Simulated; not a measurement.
**Rb2AgMoF6: densities and their changes**

Space group Fm-3m; the calculation finds a residual pressure of about 4 GPa at this fixed cell; spin-polarised. Net moment 3.0 μB in the 10-atom cell of the calculation; other magnetic orders weren't tried. Effective Hubbard U: 4.4 eV on Mo d. The cell comes from a database of computed structures, not from a measurement.

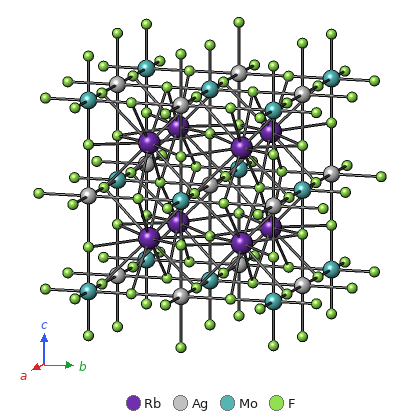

The conventional cell.

The calculation's input:

```
crystal:
  lattice:
    - [0.0, 4.4270335888, 4.4270335888]
    - [4.4270335888, 0.0, 4.4270335888]
    - [4.4270335888, 4.4270335888, 0.0]
  atoms:
    - { symbol: Rb, position: [0.75, 0.75, 0.75] }
    - { symbol: Rb, position: [0.25, 0.25, 0.25] }
    - { symbol: Ag, position: [0.5, 0.5, 0.5] }
    - { symbol: Mo, position: [0.0, 0.0, 0.0], spin: 1.0 }
    - { symbol: F, position: [0.76815193, 0.23184807, 0.23184807] }
    - { symbol: F, position: [0.23184807, 0.23184807, 0.76815193] }
    - { symbol: F, position: [0.23184807, 0.76815193, 0.76815193] }
    - { symbol: F, position: [0.23184807, 0.76815193, 0.23184807] }
    - { symbol: F, position: [0.76815193, 0.23184807, 0.76815193] }
    - { symbol: F, position: [0.76815193, 0.76815193, 0.23184807] }
magnetization:
  spin_polarized: true
basis:
  ecutwfc: 420
  fft_grid_basis: typed
kpoints:
  mp_grid: { grid: [6, 6, 6] }
hamiltonian:
  xc: pbe
  hubbard: { sites: [{ species: Mo, l: d, u_eff: 4.38 }] }
  pseudopotentials: { kind: paw }
scf:
  occupations: { method: gaussian, width: 0.05 }
output:
  forces: true
  stress: true
  eigenvalues: true
  bader: true
  write_density: true
  volumetric_format: npy
  populations: true
  elf: true
```

Launched as:

```sh
dft run input.yaml --threads 2 --pin off --max-ram 4096MiB --backend cpu --events-out ev --progress --plain --runs-dir out
```

The picture shows the conventional cell (a = 8.85 Å, b = 8.85 Å, c = 8.85 Å, α = 90.00°, β = 90.00°, γ = 90.00°).

Level of theory: DFT PBE+U, scalar-relativistic, plane waves, PAW.

Core electrons are frozen (PAW), so the maps are meaningful between the atoms, not at the nuclei.

### 1. Bonding charge

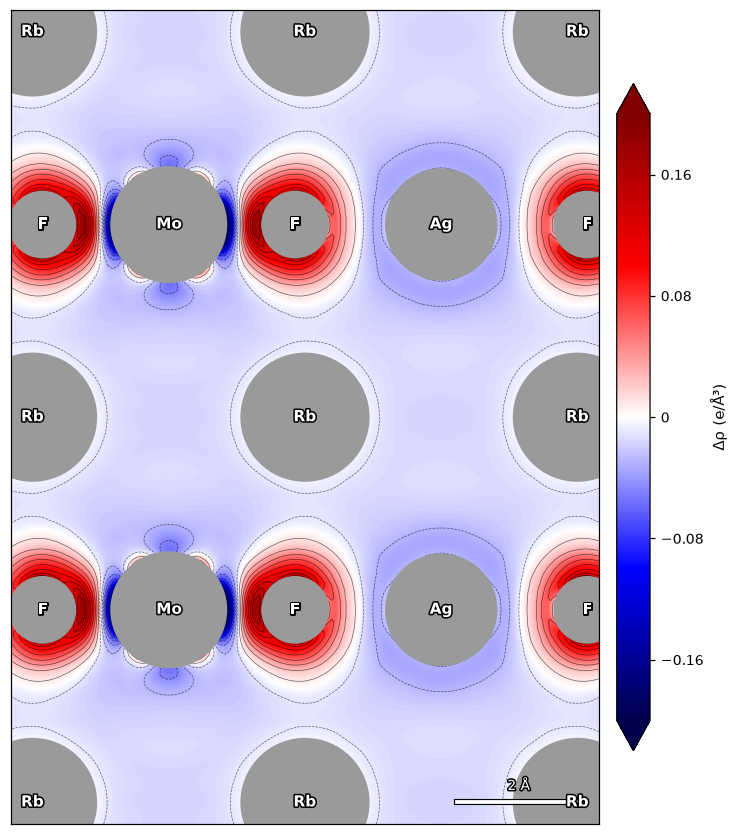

Bonding charge density, ρ(crystal) − Σ ρ(neutral atoms): a map on the (101) plane of the conventional cell, with grey discs over the atomic cores. Cores are masked to 1.0 Å (Rb), 0.9 Å (Ag), 1.0 Å (Mo) and 0.6 Å (F).

What does the deformation density say about the bonding?

Answer. F–Mo (2.05 Å): Δρ is −0.11 e/Å³ at the midpoint (inside or at the edge of a masked core, so read it with care).
Ag–F (2.37 Å): Δρ is −0.02 e/Å³ at the midpoint, so little or no bond charge builds up halfway.
F–Rb (3.13 Å): Δρ is −0.010 e/Å³ at the midpoint, so little or no bond charge builds up halfway.
Over the whole cell, outside the masked cores, the largest gain lies at the edge of the masked core of F, and the largest loss lies at the edge of the masked core of Mo.
The rearranged charge, half the integral of |Δρ|, is about 0.22 e an atom.
Bader charges: Rb +0.90, Ag +0.79, Mo +2.09 and F −0.78 e.

### 2. One group of states

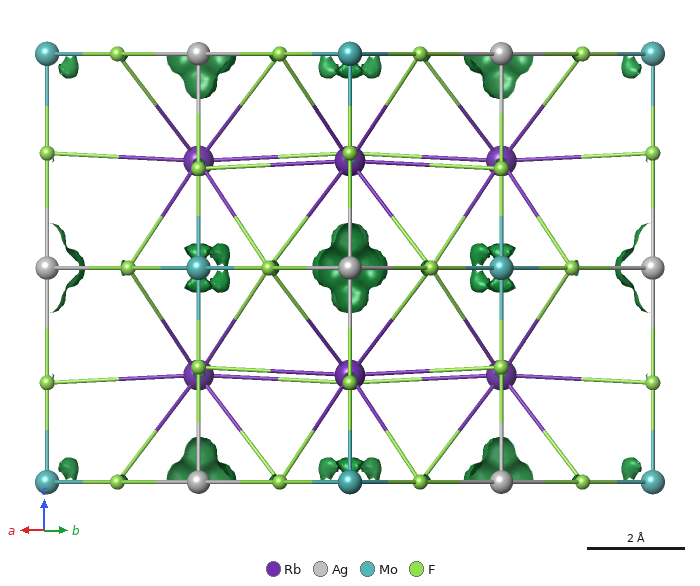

Density of the Kohn–Sham states from −0.6 to 0.0 eV about the valence-band maximum (the top of the valence band), scaled to one electron a cell: green surface at 0.08 1/Å³, in the conventional cell seen along [110].

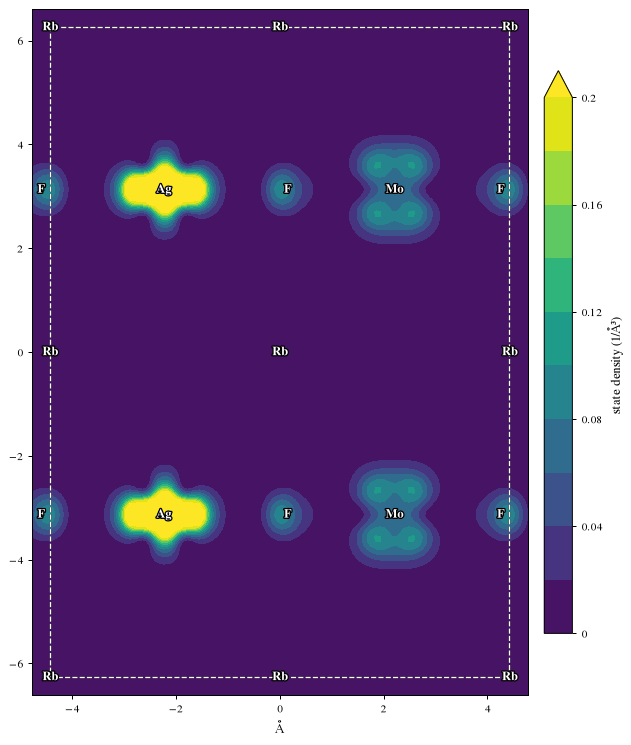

The same field as a map on the (110) plane of the conventional cell.

Describe these states.

Answer. Löwdin projections on the PAW files' atomic orbitals give Ag 4d (50 %), Mo 4d (25 %) and F 2p (25 %). In space (atomic cells sized by Bader volumes) the density divides as Ag about 50 %, F about 30 %, Mo about 20 % and Rb little. Its net spin polarisation is +43 % (up less down). Little of the density lies between the atoms' surroundings.

### 3. Another level of theory

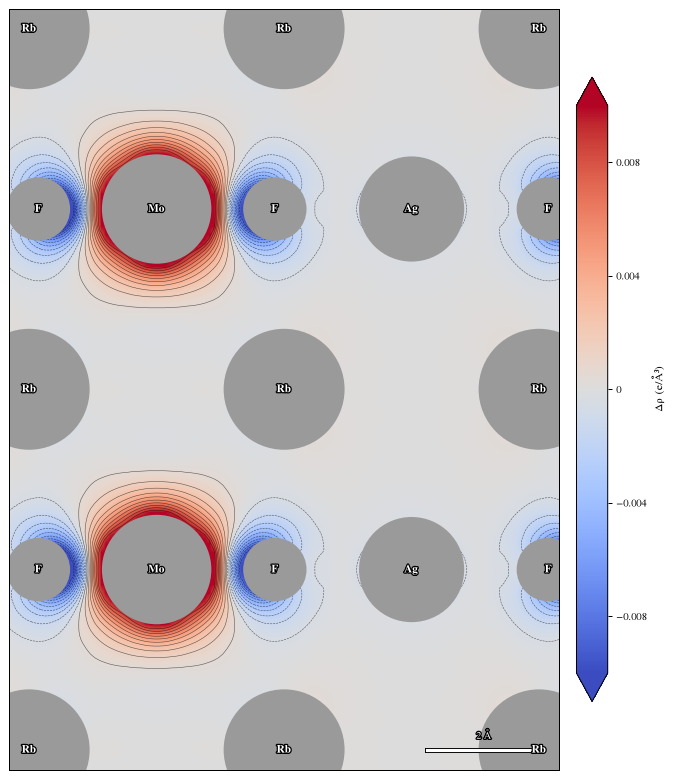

Rb2AgMoF6: difference of two self-consistent densities at the same geometry, ρ(PBE) − ρ(PBE+U), on the (011) plane of the conventional cell. Grey discs cover the cores, where the PAW densities can't be compared. Cores are masked to 1.0 Å (Rb), 0.9 Å (Ag), 1.0 Å (Mo) and 0.6 Å (F).

Both runs: unnamed code, scalar-relativistic, plane waves and PAW, same cutoff, k-points and PAW files (made with PBE). Effective U: 4.4 eV on Mo d.

How does the change of level move the electrons?

Answer. Against PBE+U, and outside the masked cores, the largest gain lies at the edge of the masked core of Mo, and the largest loss lies at the edge of the masked core of F. Bader charges are Rb +0.90, Ag +0.79, Mo +2.09 and F −0.78 e with PBE+U and Rb +0.90, Ag +0.79, Mo +1.98 and F −0.76 e with PBE. At this volume the pressure is 4 GPa with PBE+U and 3 GPa with PBE. The gap on the mesh is 2.89 eV with PBE+U and 1.11 eV with PBE. The integrated |spin density| goes from 3.1 to 3.1 μB in the cell of the calculation.

### 4. Taking out a sublattice

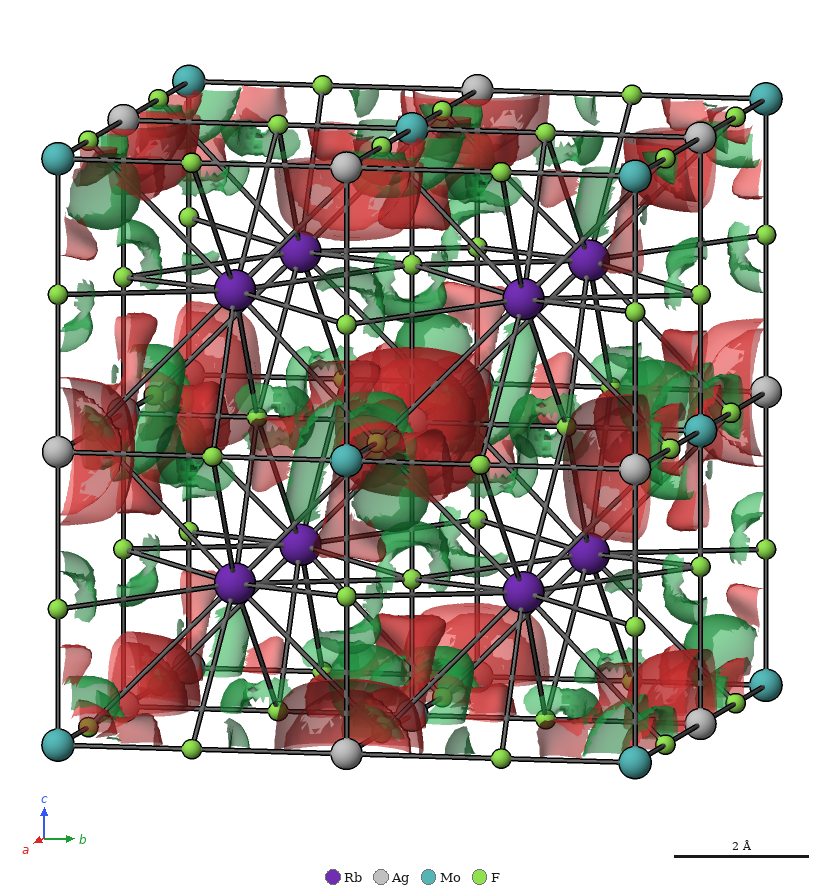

Density of the crystal less the densities of its Ag sublattice and of the rest (Rb, Mo and F), each computed alone with the atoms in place (the rest with spin, the Ag sublattice without): green surfaces at +0.02 and red ones at −0.02 e/Å³, in the conventional cell seen slightly off an axis (the regions close to the nuclei are left out). Cores are masked to 1.0 Å (Rb), 0.9 Å (Ag), 1.0 Å (Mo) and 0.6 Å (F).

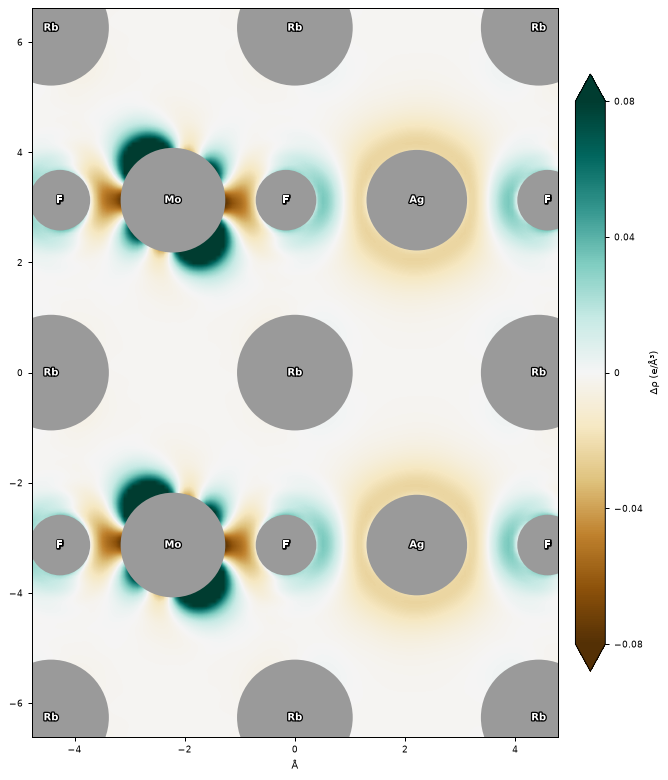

Also shown: a map on the (011) plane of the conventional cell, with grey discs over the atomic cores.

Which way does charge flow, and where does it go?

Answer. Over the whole cell, outside the masked cores, the largest gain lies at the edge of the masked core of Mo, and the largest loss, 0.07 e/Å³, lies 1.0 Å from a fluorine nucleus and 1.0 Å from a molybdenum one.
About 0.7 e is rearranged for each Ag atom.
By Bader's partition Ag carries +0.79 e, so it gives electrons to the rest.

How much energy binds the Ag sublattice to the rest, with both frozen?

Answer. E(crystal) − E(Ag sublattice) − E(rest) is −2.2 eV for each Ag atom (negative: bound). The references are the frozen sublattices, not the elements, so this isn't a formation energy. A moment in a sublattice run without spin would make it less negative.

Time and hardware: 5 timed runs behind this needed 3.1 s to 10 min of wall time each (median 79 s), on 2 threads of Arm Neoverse N1. The hosts were shared, so the times are rough. The program was a development build.
